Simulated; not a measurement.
**The (100) face of CsCl-type CaCd (slab Ca2Cd3): surface electronic structure**

How far below the vacuum do the levels of the (100) face of CsCl-type CaCd (slab Ca2Cd3) lie, and where along the normal do they sit?

Program: an electronic-structure code. Level of theory: DFT, PBEsol, plane-wave PAW, default files, scalar-relativistic, in the first sound run; inputs show where later runs differ. Results are calculated unless marked as measured.

## Step 1: The starting structure

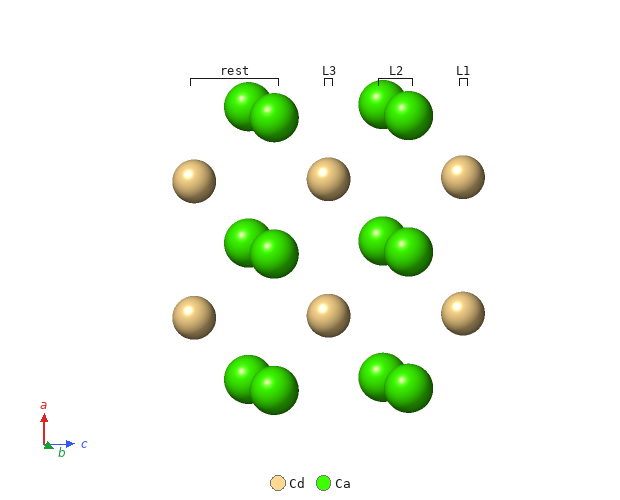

Start, viewed from the side, with the c axis across the page; cadmium orange, calcium green. 2×1×1 cells are drawn. Some periodic images of atoms are drawn too.

The cell holds 5 atoms: 3 Cd and 2 Ca. Its edges and angles: a = 3.809 Å, b = 3.809 Å, c = 23.619 Å, α = 90.0°, β = 90.0°, γ = 90.0°. It derives from CaCd. How the cell was made: not stoichiometric; both faces alike. Regions: L1, 1 atom (1 Cd); L2, 1 atom (1 Ca); L3, 1 atom (1 Cd); rest, 2 atoms (1 Ca and 1 Cd). Vacuum lies along c.

## Step 2: Relaxation

The cut or typed positions aren't at rest, and spectra shift with geometry, so the relaxation comes first. 1 atoms are held to stand for the bulk.

Input file input.yaml:

```yaml
crystal:
  lattice:
    - [3.80926031, 0.0, 0.0]
    - [0.0, 3.80926031, 0.0]
    - [0.0, 0.0, 23.61852062]
  atoms:
    - { symbol: Cd, position: [0.5, 0.5, 0.661282765] }
    - { symbol: Ca, position: [1.0, 1.0, 0.580641382] }
    - { symbol: Cd, position: [0.5, 0.5, 0.5] }
    - { symbol: Ca, position: [1.0, 1.0, 0.419358618] }
    - { symbol: Cd, position: [0.5, 0.5, 0.338717235] }
kpoints:
  mp_grid: { grid: [8, 8, 1] }
scf:
  occupations: { method: fermi_dirac, width: 0.05 }
  n_extra_bands: 8
hamiltonian:
  xc: pbesol
  pseudopotentials: { kind: paw }
output:
  forces: true
  write_potential: true
  volumetric_format: []
relax:
  f_tol: 0.03
  max_steps: 45
  constraints: [{ sites: [2] }]
```

Started as:

```bash
$ dft run input.yaml --threads 4 --pin off --max-ram 8192MiB --backend cpu --events-out ev --progress --plain --runs-dir out
```

Numbers of over 12 decimals in the logs are rounded to 6 here.

Log:

```text
scf.n_extra_bands = 8 over 40 filled bands (N_el = 80.0): the run solves 48 bands
Engine: dft, aarch64-unknown-linux-gnu
Pseudopotentials: kind: paw
Pseudopotential: Cd, paw, valence charge 20, recommended cutoff 420 eV (normal), Cd.paw
Pseudopotential: Ca, paw, valence charge 10, recommended cutoff 420 eV (normal), Ca.paw
Functional definition: PBEsol
  exchange = pbesol_x
  correlation = pbesol_c
Crystal: 5 atoms, lattice volume = 342.716 Å³
Basis set: ecut = 420 eV, 6703 PW (Γ), exchange–correlation on 54×54×320 points (8 copies of the dense FFT grid, shifted against one another)
Bands: 48, of which v1, the nominal top of the filled ones, is band 40 counted from 1 (39 counted from 0)
Symmetry: 16 space group operations
Space group: P4/mmm (ITA 123), of the structure as read, at distance tolerance 7.0e-5 Å
k-points: 15 of 64
Non-local potential: Cd, projectors of the file, l = 0: 3, l = 1: 2, l = 2: 2, l = 3: 1
Non-local potential: Ca, projectors of the file, l = 0: 3, l = 1: 2, l = 2: 2
PAW form: soft (Blöchl's): semilocal exchange-correlation on the pseudo side does not see the compensation charge
PAW frozen core: Cd, regenerated for the run's functional, and the local potential with it (the file was generated under x = pbe(κ = 0.804, μ = 0.219515), c = pbe(β = 0.066725))
PAW frozen core: Ca, regenerated for the run's functional, and the local potential with it (the file was generated under x = pbe(κ = 0.804, μ = 0.219515), c = pbe(β = 0.066725))
PAW one-centre angular grid: Cd, 590 points (default); XC on 64 Gauss nodes
PAW one-centre angular grid: Ca, 110 points (default); XC on 64 Gauss nodes
Initial density: superposition of atomic densities (neutral atoms: chi_scale 0, normalization atom), corrected by the library's trained network
Initial wavefunctions: pseudopotential atomic-orbital guess
Functional: x = pbesol(κ = 0.804, μ = 0.123457), c = pbesol(β = 0.046)
SCF iter   1: F=—  HF=-28139.503440 eV  |F-HF|=—  |Δ(HF+E_count)|=         —  Δρ=2.23e-3  dr2=2.29e-2  ethr=1.77e-3  ⟨swp⟩=15.4  Hψ=3609  notcnv=0  defer=3
preconditioner: auto → LDOS  [metal: Δε(μ)=0.046 eV  Ē_g=8.822 eV  σ=0.050 eV  W_gap=0.22  n_scr=60 (ndim 8)  ℏωp=12.7 eV  f_vac=0.539  D(μ)=5.04/eV (n_scr^D=12)  β→1.0]
SCF iter   2: F=—  HF=-28139.501405 eV  |F-HF|=—  |Δ(HF+E_count)|=   2.04e-3  Δρ=2.55e-3  dr2=1.72e-2  ethr=2.86e-5  ⟨swp⟩=2.7  Hψ=1555  notcnv=0  defer=16
SCF iter   3: F=—  HF=-28139.495694 eV  |F-HF|=—  |Δ(HF+E_count)|=   5.71e-3  Δρ=6.70e-4  dr2=2.07e-3  ethr=2.15e-5  ⟨swp⟩=2.0  Hψ=1364  notcnv=0  defer=16
SCF iter   4: F=—  HF=-28139.495304 eV  |F-HF|=—  |Δ(HF+E_count)|=   3.90e-4  Δρ=1.27e-4  dr2=2.25e-4  ethr=2.59e-6  ⟨swp⟩=2.0  Hψ=1000  notcnv=0  defer=16
SCF iter   5: F=—  HF=-28139.495303 eV  |F-HF|=—  |Δ(HF+E_count)|=   7.42e-7  Δρ=7.82e-5  dr2=2.70e-5  ethr=2.81e-7  ⟨swp⟩=2.1  Hψ=1102  notcnv=0  defer=16
SCF iter   6: F=-28139.495293 eV  HF=-28139.495298 eV  |F-HF|=4.74e-6  |Δ(HF+E_count)|=   5.05e-6  Δρ=3.17e-5  dr2=6.34e-6  ethr=2.81e-8  ⟨swp⟩=11.1  Hψ=6320  notcnv=0
SCF 1 converged in 6 iterations: F = -28139.495293 eV  dr2 = 6.34e-6
  greatest PAW one-centre occupation: 1.000 electrons in one spin orbital (limit 2), on the Cd atom at site 2 (counted from 0), in its partial waves of l = 0
relax step   1: F+E_penalty+E_count = -28139.49529308 eV  Δ(F+E_penalty+E_count) = +0.000e0 eV  max|allowed force component| = 1.092e-1 eV/Å  Δτ_max = 0.0000 Å  (6 SCF iters, dr2 threshold 2.25e-5 eV, accepted)
Initial density: handed on by an earlier stage of this run
Initial wavefunctions: those handed on with the density
iter 1 solved again at ethr=3.54e-6 eV; its pass at ethr=3.10e-3 eV (dr2=2.83e-3 eV) is discarded
SCF iter   1: F=—  HF=-28139.503612 eV  |F-HF|=—  |Δ(HF+E_count)|=         —  Δρ=5.40e-4  dr2=3.36e-3  ethr=3.54e-6  ⟨swp⟩=2.6  Hψ=2141  notcnv=0  defer=16
preconditioner: auto → LDOS  [metal: Δε(μ)=0.040 eV  Ē_g=8.858 eV  σ=0.050 eV  W_gap=0.19  n_scr=60 (ndim 8)  ℏωp=12.7 eV  f_vac=0.543  D(μ)=5.10/eV (n_scr^D=12)  β→1.0]
SCF iter   2: F=—  HF=-28139.503337 eV  |F-HF|=—  |Δ(HF+E_count)|=   2.75e-4  Δρ=5.68e-4  dr2=9.84e-4  ethr=3.54e-6  ⟨swp⟩=2.7  Hψ=1071  notcnv=0  defer=16
SCF iter   3: F=—  HF=-28139.503122 eV  |F-HF|=—  |Δ(HF+E_count)|=   2.15e-4  Δρ=2.96e-4  dr2=3.00e-4  ethr=1.23e-6  ⟨swp⟩=2.0  Hψ=1290  notcnv=0  defer=16
SCF iter   4: F=—  HF=-28139.503057 eV  |F-HF|=—  |Δ(HF+E_count)|=   6.54e-5  Δρ=9.83e-5  dr2=6.39e-5  ethr=3.75e-7  ⟨swp⟩=2.0  Hψ=917  notcnv=0  defer=16
SCF iter   5: F=—  HF=-28139.502672 eV  |F-HF|=—  |Δ(HF+E_count)|=   3.85e-4  Δρ=3.49e-5  dr2=5.53e-6  ethr=7.99e-8  ⟨swp⟩=2.2  Hψ=1044  notcnv=0  defer=16
SCF iter   6: F=—  HF=-28139.502671 eV  |F-HF|=—  |Δ(HF+E_count)|=   7.75e-7  Δρ=7.89e-6  dr2=3.52e-7  ethr=6.91e-9  ⟨swp⟩=2.0  Hψ=1093  notcnv=0  defer=16
SCF iter   7: F=-28139.502671 eV  HF=-28139.502671 eV  |F-HF|=1.96e-9  |Δ(HF+E_count)|=   1.90e-7  Δρ=1.93e-6  dr2=2.03e-8  ethr=1.25e-10  ⟨swp⟩=9.8  Hψ=4626  notcnv=0
SCF 2 converged in 7 iterations: F = -28139.502671 eV  dr2 = 2.03e-8
relax step   2: F+E_penalty+E_count = -28139.50267104 eV  Δ(F+E_penalty+E_count) = -7.378e-3 eV  max|allowed force component| = 5.766e-2 eV/Å  Δτ_max = 0.0378 Å  (7 SCF iters, accepted)
SCF iter   1: F=—  HF=-28139.506616 eV  |F-HF|=—  |Δ(HF+E_count)|=         —  Δρ=7.63e-4  dr2=3.68e-3  ethr=1.17e-4  ⟨swp⟩=5.1  Hψ=1624  notcnv=0  defer=17
preconditioner: auto → LDOS  [metal: Δε(μ)=0.045 eV  Ē_g=8.876 eV  σ=0.050 eV  W_gap=0.22  n_scr=60 (ndim 8)  ℏωp=12.7 eV  f_vac=0.548  D(μ)=5.72/eV (n_scr^D=32)  β→1.0]
SCF iter   2: F=—  HF=-28139.506752 eV  |F-HF|=—  |Δ(HF+E_count)|=   1.36e-4  Δρ=7.47e-4  dr2=2.54e-3  ethr=4.60e-6  ⟨swp⟩=2.1  Hψ=1400  notcnv=0  defer=17
SCF iter   3: F=—  HF=-28139.506176 eV  |F-HF|=—  |Δ(HF+E_count)|=   5.76e-4  Δρ=2.26e-4  dr2=3.02e-4  ethr=3.18e-6  ⟨swp⟩=2.0  Hψ=1260  notcnv=0  defer=17
SCF iter   4: F=—  HF=-28139.506134 eV  |F-HF|=—  |Δ(HF+E_count)|=   4.18e-5  Δρ=1.41e-4  dr2=6.92e-5  ethr=3.78e-7  ⟨swp⟩=2.1  Hψ=1262  notcnv=0  defer=17
SCF iter   5: F=—  HF=-28139.505774 eV  |F-HF|=—  |Δ(HF+E_count)|=   3.60e-4  Δρ=4.04e-5  dr2=1.04e-5  ethr=8.65e-8  ⟨swp⟩=2.0  Hψ=1254  notcnv=0  defer=17
SCF iter   6: F=—  HF=-28139.505775 eV  |F-HF|=—  |Δ(HF+E_count)|=   8.12e-7  Δρ=1.42e-5  dr2=1.17e-6  ethr=1.30e-8  ⟨swp⟩=2.0  Hψ=799  notcnv=0  defer=17
SCF iter   7: F=-28139.505775 eV  HF=-28139.505775 eV  |F-HF|=4.18e-10  |Δ(HF+E_count)|=   3.99e-7  Δρ=4.49e-6  dr2=8.59e-8  ethr=1.25e-10  ⟨swp⟩=8.0  Hψ=5119  notcnv=0
SCF 3 converged in 7 iterations: F = -28139.505775 eV  dr2 = 8.59e-8
relax step   3: F+E_penalty+E_count = -28139.50577520 eV  Δ(F+E_penalty+E_count) = -3.104e-3 eV  max|allowed force component| = 3.489e-3 eV/Å  Δτ_max = 0.0631 Å  (7 SCF iters, accepted)
NSCF: frozen V_eff on 15 k-points
the band table was solved once a step of the walk had ended and its energy, with any forces and stress, was formed, with the checks that follow a solve (3504 applications of the Hamiltonian). They found nothing against the state; the energy, forces and stress were not computed again (output.eigenvalues in the input reference)
WARN: The input density's exchange-correlation potential varies sharply where the density is thin. Do not read a vacuum level from v_tot or v_xc, or from such a field of the output density. On a cell that repeats whose density bears no net charge and no dipole along the vacuum's axis use v_es (v_loc + v_h of the components); under efield.dipole_correction with no amplitude use v_es + v_field, which holds any external [...]
SCF converged after 7 iterations
Free energy (F): -28139.505775 eV
Harris-Foulkes:  -28139.505775 eV  (|F-HF|=4.18e-10)
Internal energy: -28139.461396 eV  (E = F + TS)
E sigma→0 (E₀):  -28139.483586 eV
Entropy (-TS):   -0.044379 eV (-8.876 meV/atom)
Fermi energy:    1.668877 eV
--- Per-component energies (eV) ---
  E_band       = -2349.130017
  E_kinetic    = 2068.705727
  E_local      = -66643.886999  (includes V_loc(G=0)·N_el)
  E_nonlocal   = 233.314368
  E_hartree    = 32368.401354
  E_xc         = -795.472041
  E_vxc        = -1000.234521  (∫ρ·V_xc dr)
  E_paw        = -13711.435152  (= ΣΔE_a)
  E_vpaw       = -1743.858993  (= ΣTr[D̂ρ^β])
  E_aug_tail   = 0.000025  (compensation charges beyond the density's cutoff)
  E_ewald      = 18339.647853
  E_core_change = 1.263468  (= ΣΔE_core)
  E_smearing   = -0.044379  (= −TS)
  E_closure    = -0.000000  (closes the sum)
  Σ components = -28139.505775   (vs F -28139.505775, Δ=0.00e0)
--- Forces (eV/Å), atoms counted from 1 ---
  atom   1  Cd     0.00000000     0.00000000     0.00216298
  atom   2  Ca     0.00000000     0.00000000    -0.00348851
  atom   3  Cd     0.00000000     0.00000000     0.00000000
  atom   4  Ca     0.00000000     0.00000000     0.00348851
  atom   5  Cd     0.00000000     0.00000000    -0.00216298
  max |Σ_I F_I| component: 4.34e-19 eV/Å
--- Band table (eV; the first three rows and the last of 15) ---
  k-point 0: bands = [... 36 lower, -3.4971, -2.3212, 0.1859, 1.8872, 2.9996, 3.1224, 4.0831, 4.0831, ... 4 higher]
  k-point 1: bands = [... 36 lower, -3.3236, -2.2098, 0.3618, 2.0133, 2.7660, 3.0875, 3.6648, 4.0835, ... 4 higher]
  k-point 2: bands = [... 36 lower, -2.8225, -1.8780, 0.8617, 1.6391, 2.3728, 2.4628, 3.0073, 3.8361, ... 4 higher]
  k-point 14: bands = [... 36 lower, -0.4203, 0.9742, 0.9742, 1.4787, 1.8199, 1.8199, 1.8269, 1.8269, ... 4 higher]
--- Relaxed structure (3 steps of the walk, 3 accepted, 0 SCFs on fresh bases) ---
  F+E_penalty+E_count = -28139.50577520 eV   max|allowed force component| = 3.489e-3 eV/Å
  atoms:
    - { symbol: Cd, position: [0.500000, 0.500000, 0.657011] }
    - { symbol: Ca, position: [1.000000, 1.000000, 0.580434] }
    - { symbol: Cd, position: [0.500000, 0.500000, 0.500000] }
    - { symbol: Ca, position: [1.000000, 1.000000, 0.419566] }
    - { symbol: Cd, position: [0.500000, 0.500000, 0.342989] }
```

The job ended after 7.7 s (4 threads of Arm Neoverse V2, shared host; peak memory 0.75 GiB).

Step by step:

```
step  energy less that of the first step (eV)  largest force component (eV/Å)
   1                                   0.0000                          0.1092
   2                                  -0.0074                          0.0577
   3                                  -0.0105                          0.0035
```

The run keeps the 16 symmetry operations that it works with, so distortions that break them were not tested.

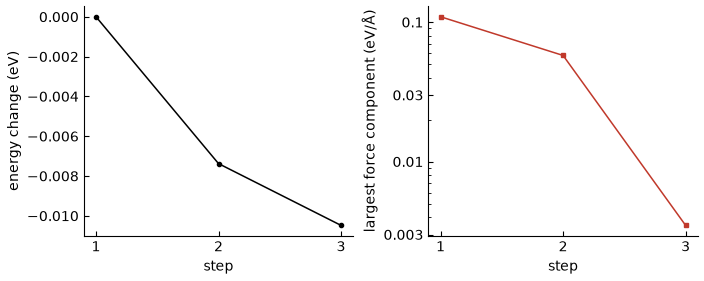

Energy and largest force along the relaxation.

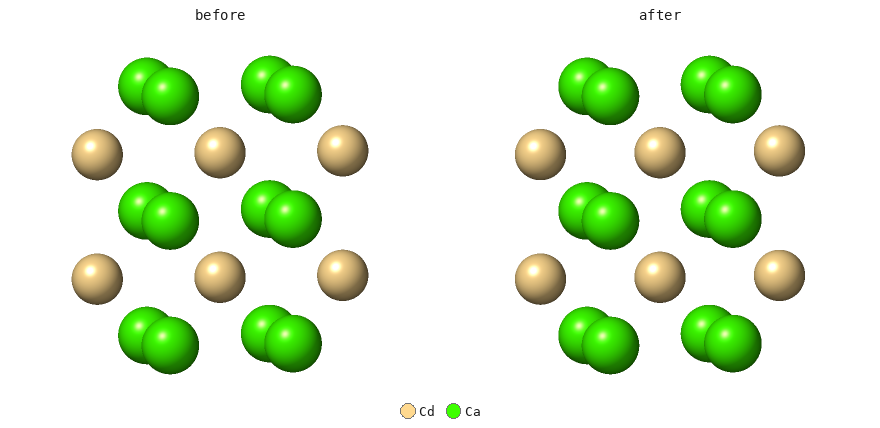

The structure before and after the relaxation, drawn at the same scale.

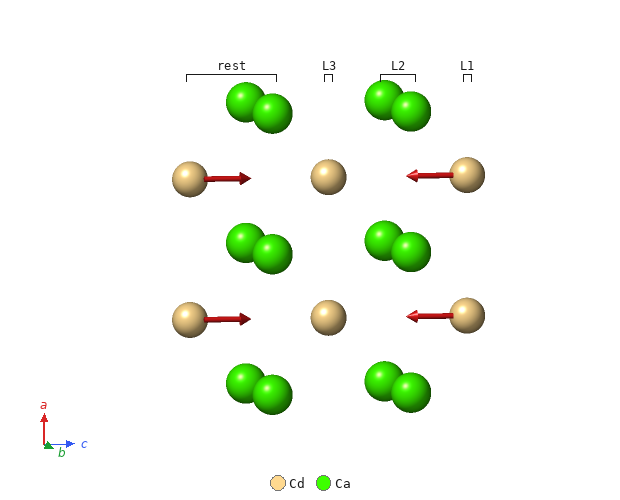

Displacements in the relaxation, exaggerated; the longest in the cell stands for 0.10 Å. 2×1×1 cells are drawn. Some periodic images of atoms are drawn too.

The atoms that moved most (Å):

```
atom     dx     dy      dz  length
 Cd1  0.000  0.000  -0.101   0.101
 Cd5  0.000  0.000   0.101   0.101
```

The relaxed structure:

```xyz
5
Lattice="3.8093 0.0000 0.0000 0.0000 3.8093 0.0000 0.0000 0.0000 23.6185" Properties=species:S:1:pos:R:3
Cd    1.9046    1.9046   15.5176
Ca    3.8093    3.8093   13.7090
Cd    1.9046    1.9046   11.8093
Ca    3.8093    3.8093    9.9095
Cd    1.9046    1.9046    8.1009
```

Numbers from this step:

- free energy: -28139.5058 eV
- energy at zero smearing: -28139.4836 eV
- smearing term TS: 0.04438 eV
- Fermi energy: 1.669 eV
- symmetry operations: 16
- work function, upper face: 3.827 eV
- work function, lower face: 3.827 eV

The relaxation ends 2.1 meV an atom lower, with a largest force component of 0.0035 eV/Å on the free atoms.

## Step 3: Bands by layer

The main run: bands along the zone's path, each state's share in the top and middle regions, the DOS and the planar potential.

Input file input.yaml:

```yaml
crystal:
  lattice:
    - [3.80926031, 0.0, 0.0]
    - [0.0, 3.80926031, 0.0]
    - [0.0, 0.0, 23.61852062]
  atoms:
    - { symbol: Cd, position: [0.5, 0.5, 0.6570112567] }
    - { symbol: Ca, position: [1.0, 1.0, 0.5804338794] }
    - { symbol: Cd, position: [0.5, 0.5, 0.5] }
    - { symbol: Ca, position: [1.0, 1.0, 0.4195661206] }
    - { symbol: Cd, position: [0.5, 0.5, 0.3429887433] }
kpoints:
  mp_grid: { grid: [10, 10, 1] }
scf:
  occupations: { method: fermi_dirac, width: 0.05 }
  n_extra_bands: 10
hamiltonian:
  xc: pbesol
  pseudopotentials: { kind: paw }
output:
  forces: true
  write_potential: true
  volumetric_format: []
  efg: { contact_densities: true }
  dos:
    projected: true
    de: 0.05
    e_range: [-30, 12]
    method: { smearing: { sigma: 0.15, scheme: gaussian } }
  eigenstates:
    kpoints:
      - [0.5, 0.5, 0.0]
      - [0.475, 0.475, 0.0]
      - [0.45, 0.45, 0.0]
      - [0.425, 0.425, 0.0]
      - [0.4, 0.4, 0.0]
      - [0.375, 0.375, 0.0]
      # [... 40 more points ...]
      - [0.5, 0.42857143, 0.0]
      - [0.5, 0.46428571, 0.0]
    e_range: [-8.0, 4.0]
    unfold:
      supercell_matrix: [[1, 0, 0], [0, 1, 0], [0, 0, 1]]
      layers:
        axis: 3
        edges: [0.173631, 0.439675, 0.439775, 0.560225, 0.560325, 0.826369]
```

Log:

```text
[...]
Cd: output.efg is read without spin–orbit coupling, which moves field gradients at and beside such atoms by some per cent and up to a factor of two; PAW files take it under magnetization.noncollinear and magnetization.spin_orbit
[...]
Crystal: 5 atoms, lattice volume = 342.716 Å³
Basis set: ecut = 420 eV, 6703 PW (Γ), exchange–correlation on 54×54×320 points (8 copies of the dense FFT grid, shifted against one another)
Bands: 50, of which v1, the nominal top of the filled ones, is band 40 counted from 1 (39 counted from 0)
Symmetry: 16 space group operations
[...]
k-points: 21 of 100
[...]
SCF iter   1: F=—  HF=-28139.542254 eV  |F-HF|=—  |Δ(HF+E_count)|=         —  Δρ=2.15e-3  dr2=3.51e-2  ethr=1.77e-3  ⟨swp⟩=13.5  Hψ=5421  notcnv=0  defer=13
[...]
SCF iter   9: F=-28139.532473 eV  HF=-28139.532473 eV  |F-HF|=5.99e-9  |Δ(HF+E_count)|=   2.30e-7  Δρ=1.49e-6  dr2=2.02e-8  ethr=1.25e-10  ⟨swp⟩=18.2  Hψ=7271  notcnv=0
SCF 1 converged in 9 iterations: F = -28139.532473 eV  dr2 = 2.02e-8
[...]
NSCF: frozen V_eff on 48 k-points
WARN: The output density's exchange-correlation potential varies sharply where the density is thin. Do not read a vacuum level from v_tot or v_xc, or from such a field of the output density. On a cell that repeats whose density bears no net charge and no dipole along the vacuum's axis use v_es (v_loc + v_h of the components); under efield.dipole_correction with no amplitude use v_es + v_field, which holds any externa [...]
SCF converged after 9 iterations
Free energy (F): -28139.532473 eV
[...]
Internal energy: -28139.489614 eV  (E = F + TS)
E sigma→0 (E₀):  -28139.511044 eV
Entropy (-TS):   -0.042859 eV (-8.572 meV/atom)
Fermi energy:    1.706526 eV
[...]
--- Forces (eV/Å), atoms counted from 1 ---
  atom   1  Cd     0.00000000     0.00000000    -0.01673056
  atom   2  Ca     0.00000000     0.00000000    -0.11336661
  atom   3  Cd    -0.00000000    -0.00000000     0.00000000
  atom   4  Ca     0.00000000     0.00000000     0.11336661
  atom   5  Cd     0.00000000     0.00000000     0.01673056
  max |Σ_I F_I| component: 3.47e-18 eV/Å
--- PAW observables at the nuclei: V_zz in 10²¹ V/m², potentials from the cell's mean, atoms counted from 1 ---
  atom   1  Cd V_zz =    +5.372587   η = 0.0000   by run symmetry: allowed
            electrostatic potential = -7696.655080 V   contact ρ = 1034465.300688 e/Å³
  atom   2  Ca V_zz =    +0.037868   η = 0.0000   by run symmetry: allowed
            electrostatic potential = -2206.752226 V   contact ρ = 41142.574814 e/Å³
  atom   3  Cd V_zz =    +1.849091   η = 0.0000   by run symmetry: allowed
            electrostatic potential = -7696.752593 V   contact ρ = 1034451.271087 e/Å³
  atom   4  Ca V_zz =    +0.037868   η = 0.0000   by run symmetry: allowed
            electrostatic potential = -2206.752226 V   contact ρ = 41142.574814 e/Å³
  atom   5  Cd V_zz =    +5.372587   η = 0.0000   by run symmetry: allowed
            electrostatic potential = -7696.655080 V   contact ρ = 1034465.300688 e/Å³
--- Band table (eV; the first three rows and the last of 21) ---
  k-point 0: bands = [... 36 lower, -3.4903, -2.2933, 0.2089, 1.9098, 3.0473, 3.1662, 4.1471, 4.1471, ... 6 higher]
  k-point 1: bands = [... 36 lower, -3.3792, -2.2220, 0.3225, 1.9916, 2.9200, 3.1521, 3.8349, 4.1395, ... 6 higher]
  k-point 2: bands = [... 36 lower, -3.0536, -2.0083, 0.6527, 2.1579, 2.3314, 2.8641, 3.3613, 3.9477, ... 6 higher]
  k-point 20: bands = [... 36 lower, -0.4051, 1.0680, 1.0680, 1.5049, 1.8250, 1.8250, 1.8318, 1.8318, ... 6 higher]
```

Elapsed: 12 s, on 4 threads; peak memory 0.95 GiB; 46 s of CPU time.

This step gave:

* free energy: -28139.5325 eV
* energy at zero smearing: -28139.5110 eV
* smearing term TS: 0.04286 eV
* Fermi energy: 1.707 eV
* zero of energy: Fermi level
* share of occupied states in no projected shell: 0.0482 of the occupied states in the window
* DOS at the Fermi level: 5.018 states/eV/cell
* work function, upper face: 3.765 eV
* work function, lower face: 3.765 eV

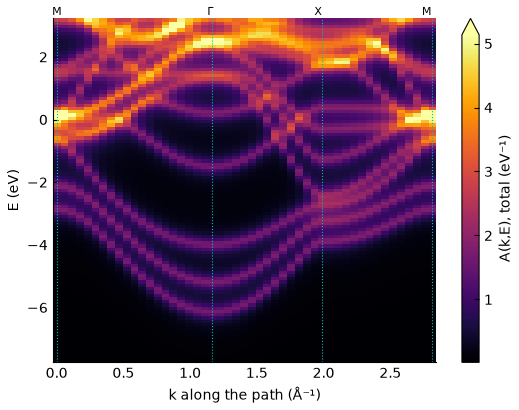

A(k,E), total over k along the path and E. Zero: Fermi level.

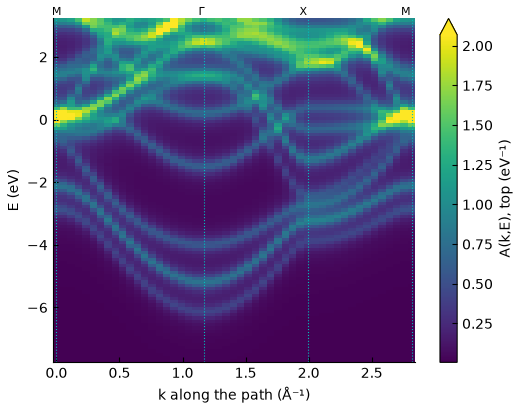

A(k,E), top over k along the path and E. Zero: Fermi level.

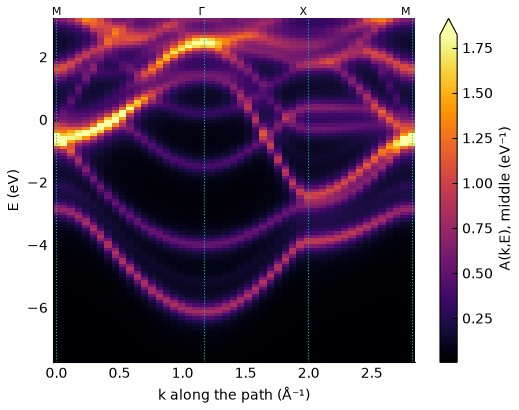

A(k,E), middle over k along the path and E. Zero: Fermi level.

(Part 1 of 4 ends here.)

[Logs are printed without paths, hosts, clocks, repeated set-up lines and the standing remarks that a program may print on its own settings, such as how far it seeks lower states.]

[Hosts, paths, dates, database ids (printed as entryN), source tags and the programs' standing remarks are cut or masked in the printed files.]

[Maps of the electrostatic potential energy from the program leave out the sawtooth potential of an applied field or a dipole correction, so their vacuum need not be flat; work functions include it.]
